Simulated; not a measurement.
# O₂F radical: shape, modes and thermochemistry

What shape does O₂F radical take? The plan is to relax it, then compute its harmonic vibrations to see whether it is a minimum and to get the zero-point energy and entropy, and look at its orbitals and charge.

Program: an electronic-structure code, Gaussian basis. Level of theory: UKS PBE0-D4/def2-TZVP. These are calculated values, not measurements.

Plan: relaxation at PBE-D4/def2-SVP; relaxation at PBE0-D4/def2-TZVP; harmonic vibrations at the same level; a single point in def2-TZVPP for the fields.

**What was measured.**

From CRC Handbook of Chemistry and Physics, for the gas of FO2 at 298.15 K: entropy 259.5 J/mol/K.

The runs below are set against these values where they give the same quantity.

## Step 1: The starting structure

SMILES `[O]OF`, 3 atoms, charge 0, spin multiplicity 2.

Atoms are counted from 1 here; the program's logs count them from 0.

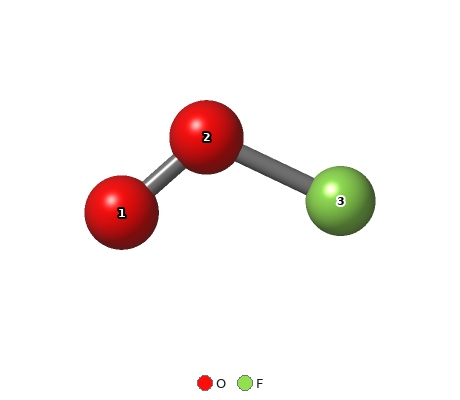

Start geometry, drawn with oxygen red, fluorine green; atoms are numbered from 1 in the order of the file.

Geometry (Å):

```xyz
3
charge 0, multiplicity 2
O     0.9498   -0.2926    0.4916
O     0.1247    0.4869    0.1220
F    -1.0744   -0.1943   -0.6136
```

The start is a force-field geometry with small random shifts, so a cheaper pass at PBE-D4/def2-SVP comes first.

## Step 2: Relaxation at PBE-D4/def2-SVP (cheap first pass)

Contents of in.yaml:

```yaml
crystal:
  periodic: [false, false, false]
  atoms:
    - {symbol: O, position_ang: [0.949760, -0.292600, 0.491570]}
    - {symbol: O, position_ang: [0.124690, 0.486900, 0.122000]}
    - {symbol: F, position_ang: [-1.074440, -0.194290, -0.613560]}
basis:
  gaussian: {orbitals: def2-SVP}
magnetization: {spin_polarized: true, initial_magnetization: 1}
hamiltonian: {xc: pbe, dispersion: d4}
relax: {f_tol: 0.03, max_steps: 200}
```

Command:

```bash
> dft run in.yaml --threads 4 --pin off --events-out ev --progress --plain --max-ram 10444MiB
```

Output, cut to the lines that bear on the results:

```text
Functional definition: PBE
  name "PBE"
  cite "Perdew, Burke & Ernzerhof, Phys. Rev. Lett. 77, 3865 (1996) doi:10.1103/PhysRevLett.77.3865"
  parent pbe
[...]
434 factors; their error is unknown
[...]
mean field -6793.35516104 eV, -249.6511974669 hartree, gradient 5.5e-5 eV, S^2 0.753877; 0 other end points of the search recorded, 0 dependent functions left out
[...]
reference -6793.35516886 eV, -249.6511977540 hartree; 13, 12 occupied and 29, 30 virtual orbitals, 434 factors
relax step   1: F+E_penalty+E_count = -6793.37442803 eV  Δ(F+E_penalty+E_count) = +0.000e0 eV  max|allowed force component| = 1.106e0 eV/Å  Δτ_max = 0.0000 Å  (31 SCF iters, accepted)
[...]
relax step   4: F+E_penalty+E_count = -6793.40981762 eV  Δ(F+E_penalty+E_count) = -8.984e-4 eV  max|allowed force component| = 4.590e-2 eV/Å  Δτ_max = 0.0067 Å  (33 SCF iters, accepted)
[...]
relax step   5: F+E_penalty+E_count = -6793.40984925 eV  Δ(F+E_penalty+E_count) = -3.162e-5 eV  max|allowed force component| = 1.454e-3 eV/Å  Δτ_max = 0.0007 Å  (26 SCF iters, accepted)
434 factors; their error is unknown
[...]
mean field -6793.39061799 eV, -249.6525004855 hartree, gradient 4.8e-5 eV, S^2 0.756766; 1 other end points of the search recorded, 0 dependent functions left out
[...]
reference -6793.39062595 eV, -249.6525007781 hartree; 13, 12 occupied and 29, 30 virtual orbitals, 434 factors
Total energy: -6793.40985721 eV, -249.6532075138 hartree
Atom 0 at     0.963531    -0.295286     0.498868 Å, force     0.001448    -0.000010     0.000797 eV/Å
Atom 1 at     0.145113     0.502020     0.134912 Å, force    -0.001454    -0.000907    -0.000901 eV/Å
Atom 2 at    -1.108634    -0.206724    -0.633770 Å, force     0.000006     0.000917     0.000103 eV/Å
Dipole moment:     0.250390     0.099316     0.148897 e Å
```

Run time: 2.5 s. Hardware: 4 threads of Arm Neoverse N1, shared host.

The steps of the relaxation:

```tsv
step	energy from step 1 (eV)	largest force component (eV/Å)
1	0.0000	1.1062
2	-0.0236	0.4264
3	-0.0345	0.1992
4	-0.0354	0.0459
5	-0.0354	0.0015
```

Close pairs (by a distance rule), those that changed most:

```tsv
bond	before (Å)	after (Å)	change (Å)
O2–F3	1.563	1.633	+0.070
O1–O2	1.194	1.199	+0.005
```

## Step 3: Geometry optimisation, PBE0-D4/def2-TZVP

Contents of in.yaml:

```yaml
crystal:
  periodic: [false, false, false]
  atoms:
    - {symbol: O, position_ang: [0.963531, -0.295286, 0.498868]}
    - {symbol: O, position_ang: [0.145113, 0.502020, 0.134912]}
    - {symbol: F, position_ang: [-1.108634, -0.206724, -0.633770]}
basis:
  gaussian: {orbitals: def2-TZVP}
magnetization: {spin_polarized: true, initial_magnetization: 1}
hamiltonian: {xc: pbe0, dispersion: d4}
relax: {f_tol: 0.005, max_steps: 150}
```

Launched as before.

Output, cut to the lines that bear on the results:

```text
Functional definition: PBE0
  name "PBE0"
  cite "Adamo & Barone, J. Chem. Phys. 110, 6158 (1999) doi:10.1063/1.478522"
  cite "Perdew, Burke & Ernzerhof, Phys. Rev. Lett. 77, 3865 (1996) doi:10.1103/PhysRevLett.77.3865"
  parent pbe
[...]
458 factors; their error is unknown
[...]
mean field -6800.82339472 eV, -249.9256499924 hartree, gradient 2.0e-5 eV, S^2 0.899780; 2 other end points of the search recorded, 0 dependent functions left out
[...]
reference -6800.82340474 eV, -249.9256503605 hartree; 13, 12 occupied and 80, 81 virtual orbitals, 458 factors
relax step   1: F+E_penalty+E_count = -6800.83899062 eV  Δ(F+E_penalty+E_count) = +0.000e0 eV  max|allowed force component| = 1.288e0 eV/Å  Δτ_max = 0.0000 Å  (88 SCF iters, accepted)
[...]
relax step   6: F+E_penalty+E_count = -6800.86922944 eV  Δ(F+E_penalty+E_count) = -1.318e-4 eV  max|allowed force component| = 9.780e-3 eV/Å  Δτ_max = 0.0038 Å  (64 SCF iters, accepted)
[...]
relax step   7: F+E_penalty+E_count = -6800.86923155 eV  Δ(F+E_penalty+E_count) = -2.111e-6 eV  max|allowed force component| = 3.478e-3 eV/Å  Δτ_max = 0.0004 Å  (68 SCF iters, accepted)
458 factors; their error is unknown
[...]
mean field -6800.85360025 eV, -249.9267600249 hartree, gradient 1.4e-5 eV, S^2 0.791609; 3 other end points of the search recorded, 0 dependent functions left out
[...]
reference -6800.85361022 eV, -249.9267603916 hartree; 13, 12 occupied and 80, 81 virtual orbitals, 458 factors
Total energy: -6800.86924153 eV, -249.9273348315 hartree
Atom 0 at     0.933479    -0.295662     0.482260 Å, force    -0.001555     0.002446    -0.000590 eV/Å
Atom 1 at     0.133499     0.497850     0.128053 Å, force     0.000818    -0.003478     0.000070 eV/Å
Atom 2 at    -1.066968    -0.202178    -0.610303 Å, force     0.000738     0.001032     0.000519 eV/Å
Dipole moment:     0.267420     0.119191     0.160459 e Å
```

Run time: 12 s. Hardware: 4 threads of Arm Neoverse N1, shared host.

Step by step:

```tsv
step	energy from step 1 (eV)	largest force component (eV/Å)
1	0.0000	1.2880
2	-0.0228	0.4092
3	-0.0265	0.1898
4	-0.0290	0.2118
5	-0.0301	0.0336
6	-0.0302	0.0098
7	-0.0302	0.0035
```

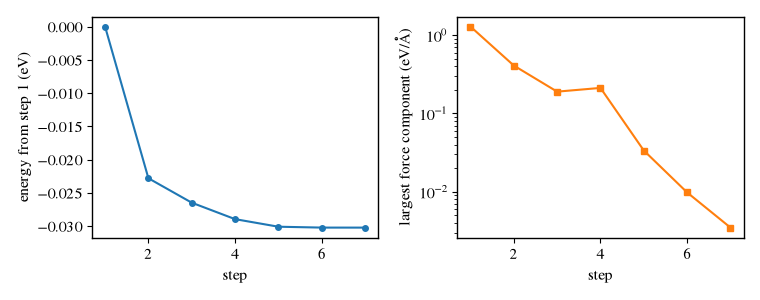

Energy and force, step by step.

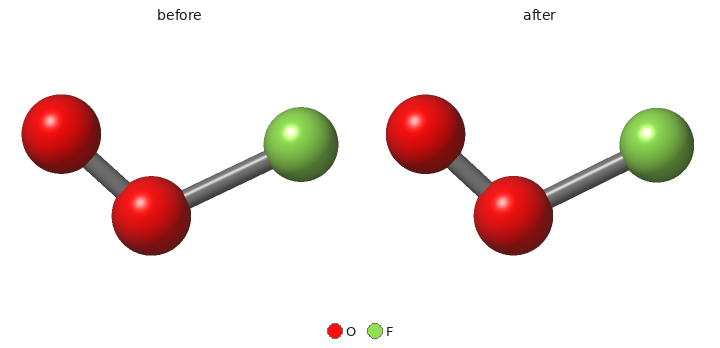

The geometry before (left) and after (right).

Close pairs (by a distance rule), those that changed most:

```tsv
bond	before (Å)	after (Å)	change (Å)
O2–F3	1.633	1.574	-0.059
O1–O2	1.199	1.181	-0.018
```

Mulliken charges of the relaxed molecule (report file):

```tsv
atom	value (e)
O1	0.02
O2	0.21
F3	-0.23
```

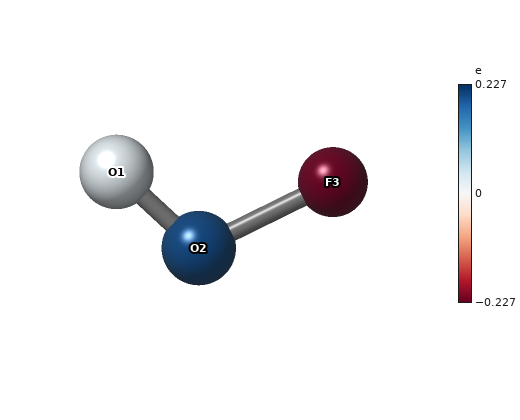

Mulliken charges of the relaxed molecule (report file), as colours on the atoms.

## Step 4: Harmonic vibrations

Contents of in.yaml:

```yaml
crystal:
  periodic: [false, false, false]
  atoms:
    - {symbol: O, position_ang: [0.933479, -0.295662, 0.482260]}
    - {symbol: O, position_ang: [0.133499, 0.497850, 0.128053]}
    - {symbol: F, position_ang: [-1.066968, -0.202178, -0.610303]}
basis:
  gaussian: {orbitals: def2-TZVP}
magnetization: {spin_polarized: true, initial_magnetization: 1}
hamiltonian: {xc: pbe0, dispersion: d4}
phonons: {temperatures: {t_min: 298.15, t_max: 900, t_step: 200}}
```

The command is unchanged.

Output, cut to the lines that bear on the results:

```text
Functional definition: PBE0
  name "PBE0"
  cite "Adamo & Barone, J. Chem. Phys. 110, 6158 (1999) doi:10.1063/1.478522"
  cite "Perdew, Burke & Ernzerhof, Phys. Rev. Lett. 77, 3865 (1996) doi:10.1103/PhysRevLett.77.3865"
  parent pbe
[...]
458 factors; their error is unknown
[...]
mean field -6800.85360011 eV, -249.9267600198 hartree, gradient 5.6e-5 eV, S^2 0.791610; 2 other end points of the search recorded, 0 dependent functions left out
[...]
reference -6800.85361009 eV, -249.9267603866 hartree; 13, 12 occupied and 80, 81 virtual orbitals, 458 factors
[...]
458 factors; their error is unknown
mean field -6800.85345517 eV, -249.9267546934 hartree, gradient 1.3e-6 eV, S^2 0.791845; 0 other end points of the search recorded, 0 dependent functions left out
[...]
reference -6800.85346516 eV, -249.9267550605 hartree; 13, 12 occupied and 80, 81 virtual orbitals, 458 factors
[...]
mean field -6800.85359143 eV, -249.9267597010 hartree, gradient 1.3e-6 eV, S^2 0.792317; 0 other end points of the search recorded, 0 dependent functions left out
[...]
reference -6800.85360141 eV, -249.9267600676 hartree; 13, 12 occupied and 80, 81 virtual orbitals, 458 factors
[...]
458 factors; their error is unknown
[...]
mean field -6800.85359546 eV, -249.9267598490 hartree, gradient 1.3e-6 eV, S^2 0.790917; 0 other end points of the search recorded, 0 dependent functions left out
[...]
reference -6800.85360544 eV, -249.9267602158 hartree; 13, 12 occupied and 80, 81 virtual orbitals, 458 factors
Total energy: -6800.86924139 eV, -249.9273348264 hartree
Atom 0 at     0.933479    -0.295662     0.482260 Å, force    -0.001552     0.002440    -0.000589 eV/Å
Atom 1 at     0.133499     0.497850     0.128053 Å, force     0.000830    -0.003463     0.000078 eV/Å
Atom 2 at    -1.066968    -0.202178    -0.610303 Å, force     0.000722     0.001024     0.000510 eV/Å
Dipole moment:     0.267419     0.119191     0.160458 e Å
Vibrations: 386.98 632.35 1585.33 cm⁻¹, zero-point energy 0.161468 eV
```

Run time: 11 s. Hardware: 4 threads of Arm Neoverse N1, shared host.

Motions are named by where the mode's potential energy lies. The modes, unscaled (a negative number is an imaginary wavenumber):

```tsv
mode	cm⁻¹	motion
1	387	O–F stretch
2	632	bend
3	1585	O–O stretch
```

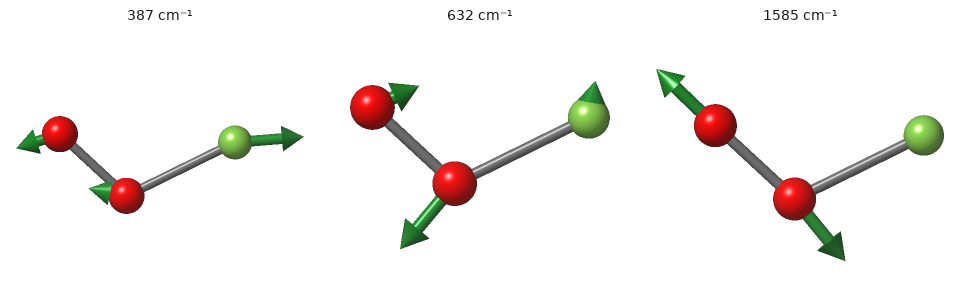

How the atoms move in 3 of the modes.

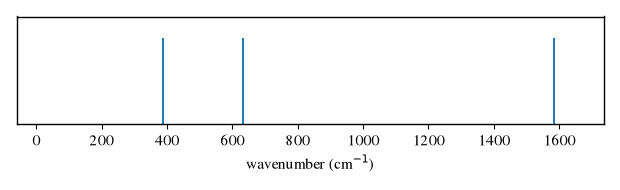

The harmonic wavenumbers as sticks (no intensities were computed).

From these modes and the moments of inertia (298.15 K, 1 bar, symmetry number 1):

```tsv
term	value
zero-point energy	15.6 kJ/mol
H(298) − E	26.7 kJ/mol
entropy, electronic degeneracy	5.8 J/(mol K)
entropy, translation	157.9 J/(mol K)
entropy, rotation	88.5 J/(mol K)
entropy, vibration	5.9 J/(mol K)
entropy, total	258.1 J/(mol K)
```

## Step 5: A single point for the fields

in.yaml, as its differences from that of step 4:

```diff
@@ -7,5 +7,5 @@
 basis:
-  gaussian: {orbitals: def2-TZVP}
+  gaussian: {orbitals: def2-TZVPP}
 magnetization: {spin_polarized: true, initial_magnetization: 1}
 hamiltonian: {xc: pbe0, dispersion: d4}
-phonons: {temperatures: {t_min: 298.15, t_max: 900, t_step: 200}}
+output: {orbitals: {seedname: orbitals}}
```

Launched as before.

Output:

```text
Functional definition: PBE0
  name "PBE0"
  cite "Adamo & Barone, J. Chem. Phys. 110, 6158 (1999) doi:10.1063/1.478522"
  cite "Perdew, Burke & Ernzerhof, Phys. Rev. Lett. 77, 3865 (1996) doi:10.1103/PhysRevLett.77.3865"
  parent pbe
  parameter a = 0.25
  parameter kappa = 0.804
  parameter beta = 0.06672455060314922
  exchange = (1 - a)*pbe_x(kappa = kappa, mu = beta*pi^2/3) + a*exact_x
  correlation = pbe_c(beta = beta)
458 factors; their error is unknown
mean field evaluation 1: about -6798.4566 eV, gradient 2.7e1 eV
mean field evaluation 2: about -6780.0560 eV, gradient 7.9e1 eV
mean field evaluation 4: about -6800.5385 eV, gradient 9.2e0 eV
mean field evaluation 8: about -6800.8184 eV, gradient 2.1e-1 eV
mean field evaluation 16: about -6800.8536 eV, gradient 3.8e-3 eV
mean field evaluation 32: about -6800.5771 eV, gradient 1.6e0 eV
mean field -6800.85360011 eV, -249.9267600198 hartree, gradient 4.7e-5 eV, S^2 0.791611; 2 other end points of the search recorded, 0 dependent functions left out
reference -6800.85361009 eV, -249.9267603866 hartree; 13, 12 occupied and 80, 81 virtual orbitals, 458 factors
Total energy: -6800.86924139 eV, -249.9273348264 hartree
```

It took 1.6 s on 4 threads of Arm Neoverse N1, shared host.

The fields below are evaluated on a grid from the run's orbitals.

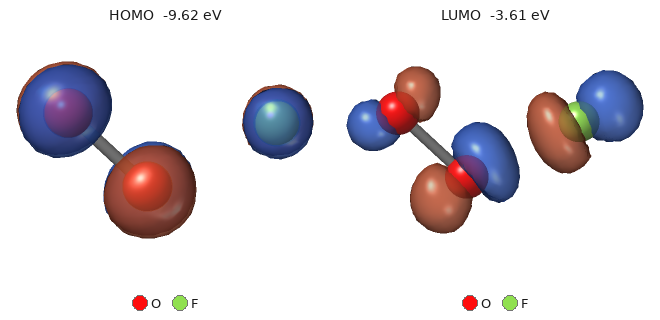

Frontier orbitals at PBE0-D4/def2-TZVPP (alpha spin); each surface holds 70 % of the orbital's density, blue and red mark the sign.

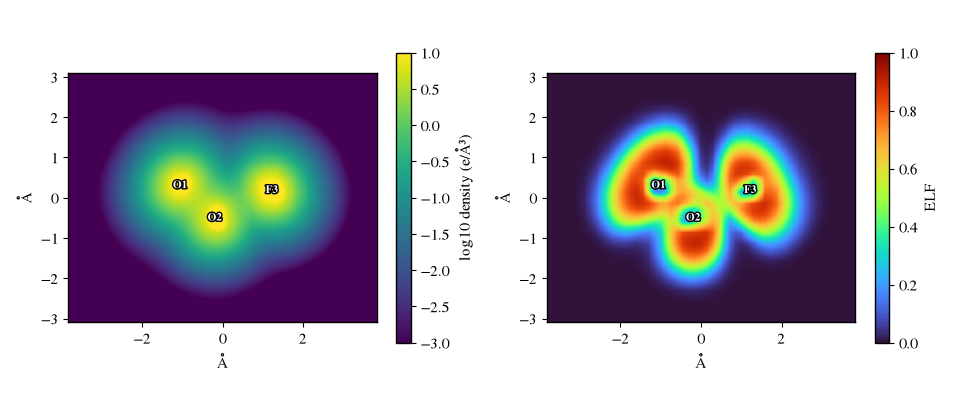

Density (left) and ELF (right) in a plane through or near 3 of the atoms.

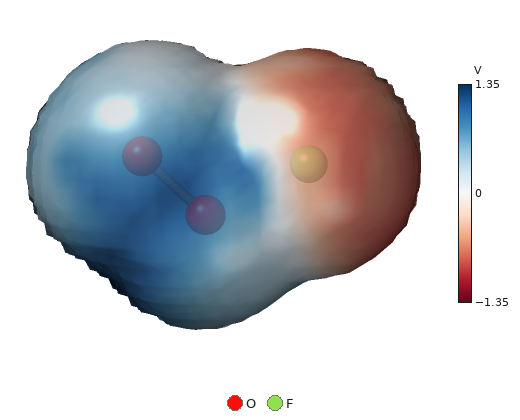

The potential that a unit positive charge feels on the 0.002 e/bohr³ surface, from the 1st to the 99th percentile, from -0.88 V near F3 to 1.35 V near O2.

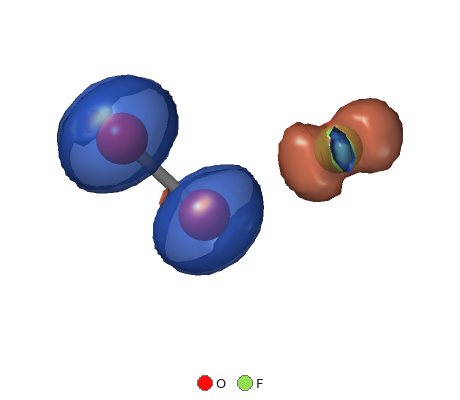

Spin density at ±0.08 e/Å³ (alpha excess blue, beta excess red).

## Step 6: Results

| quantity | value |
| --- | --- |
| point group | Cs |
| steps | 5 + 7 |
| shift from the start (rms) | 0.016 Å |
| total energy | -6800.8692 eV |
| dispersion term | -16 meV |
| dipole moment | 1.60 D |
| lowest, highest wavenumber | 387, 1585 cm⁻¹ |
| zero-point energy | 15.6 kJ/mol |
| entropy at 298.15 K | 258.1 J/(mol K) |
| HOMO, LUMO (alpha spin) | -9.62, -3.61 eV |

The atoms moved 0.016 Å (rms) from the start; the bond that changed most is O1–O2, from 1.194 to 1.181 Å. All wavenumbers are real, so the end point is a minimum. The stiffest mode, 1585 cm⁻¹, is an O–O stretch. Harmonic hybrid wavenumbers usually lie a few per cent above measured fundamentals. The largest Mulliken charge, -0.23 e, sits on F3. The alpha HOMO lies mostly on O1, O2 about 41 % each; F3 18 % and the LUMO on F3 43 %; O2 40 %. The unpaired spin sits mainly on O1 51 %; O2 37 %.

A measured value is 259.5 J/mol/K (298.15 K; CRC Handbook of Chemistry and Physics). The calculated entropy at 298.15 K of 258.12 J/mol/K is off by -1.38 J/mol/K.
